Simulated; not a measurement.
# Relaxation around a Na vacancy in NaCl

A Na vacancy in NaCl, a crystal with space group Fm3̄m: charge state +1, in a supercell of 53 atoms. The atoms were relaxed with PBEsol.

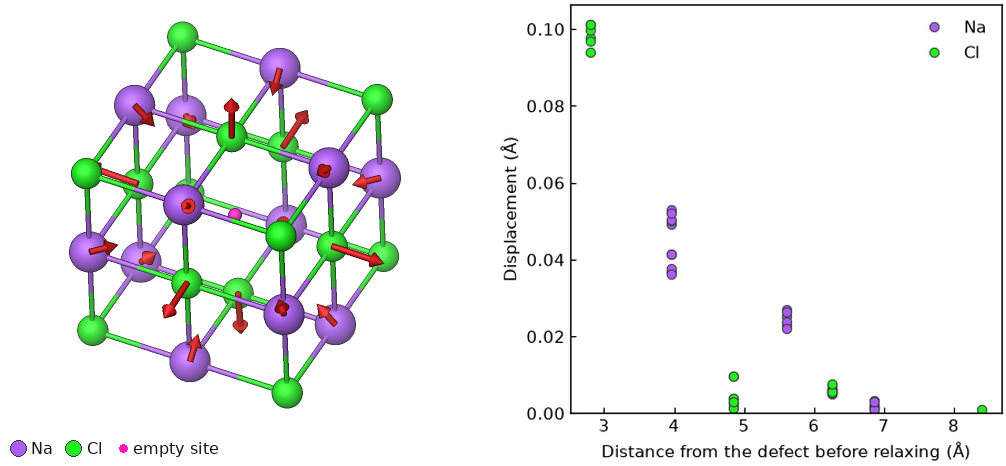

Left: the surroundings of the defect before relaxing, with arrows 15 times as long as the displacements. Right: how far each atom moves.

The nearest neighbours of the empty site are six Cl. Their distance from it grows from 2.80 to 2.90 Å on average. The largest displacement is 0.10 Å; beyond 5.9 Å, half the shortest distance between a defect and its periodic image, no atom moves by more than 0.01 Å.

Run time: 52 s on 4 threads of Intel Xeon Platinum 8559C (Emerald Rapids), shared host (relaxation of atoms, PBEsol, Na26Cl27, 53 atoms, charge +1, k-mesh 1×1×1, cutoff 420 eV).
